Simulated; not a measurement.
# Si_C(2) in SiC: formation energy and charge states

Si on a C site (Si_C(2)) in SiC (P6₃mc), in a supercell of 108 atoms. The total energies were computed with r²SCAN. The number in brackets tells inequivalent sites apart, in the order of the run's input. Formation energies are given under C-rich conditions. The solid line is the lowest formation energy, dotted lines continue each charge state, and the slope is the charge.

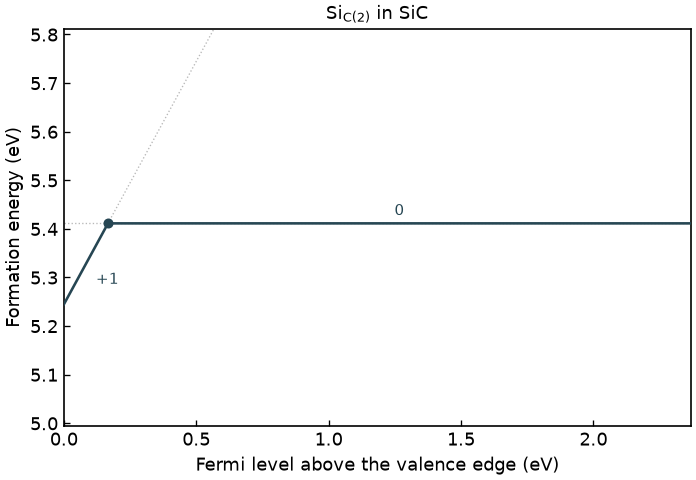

As the Fermi level rises through the gap, the lowest state goes +1 → 0. The transition level is ε(+1/0) = 0.17 eV, counted from the valence edge. ε(+1/0) lies so close to a band edge that a cell of 108 atoms can't tell it from a shallow level.

Charge states from +2 to −2 were run. In charge states +2, −1 and −2 carriers would sit in a band of the host, so they are left out. Charged states carry corrections for the periodic images and the potential's zero, of up to 0.20 eV. The gap is 2.37 eV in r²SCAN, as a rule still less than the measured one. Compounds other than the host aren't considered in these limits.

Measured cost of this study's runs, whether or not they are used above, all on 8 threads of Arm Neoverse V1, shared host:

| run | level | formula | atoms | charge | k-mesh | cutoff | runs | wall time |
| --- | --- | --- | --- | --- | --- | --- | --- | --- |
| relaxation of atoms | r2SCAN | Si55C53 | 108 | -2 to +2 | 1×1×1 | 500 eV | 3 | 1.9 to 3.9 min each |
| relaxation of atoms | r2SCAN, spin-polarised | Si55C53 | 108 | -2 to +2 | 1×1×1 | 500 eV | 4 | 4.4 to 6 min each |
| relaxation of atoms and bands | r2SCAN | SiC | 12 | 0 | 3×3×1 | 500 eV | 1 | 38 s |
| SCF, from a saved state | r2SCAN | Si55C53 | 108 | -2 to +2 | 2×2×2 | 500 eV | 9 | 86 s to 2.2 min each |
| SCF and fields at the nuclei, from a saved state | r2SCAN, spin-polarised | Si55C53 | 108 | -2 to +2 | 2×2×2 | 500 eV | 4 | 4.4 to 6 min each |
| SCF and bands | r2SCAN | SiC | 12 | 0 | 6×6×2 | 500 eV | 1 | 37 s |
| place-levels (post-processing) | r2SCAN | Si55C53 | 108 | 0 | – | – | 1 | 1.2 s |

Each time is that of one step. Some steps read the files of earlier runs, which need not all be listed here.
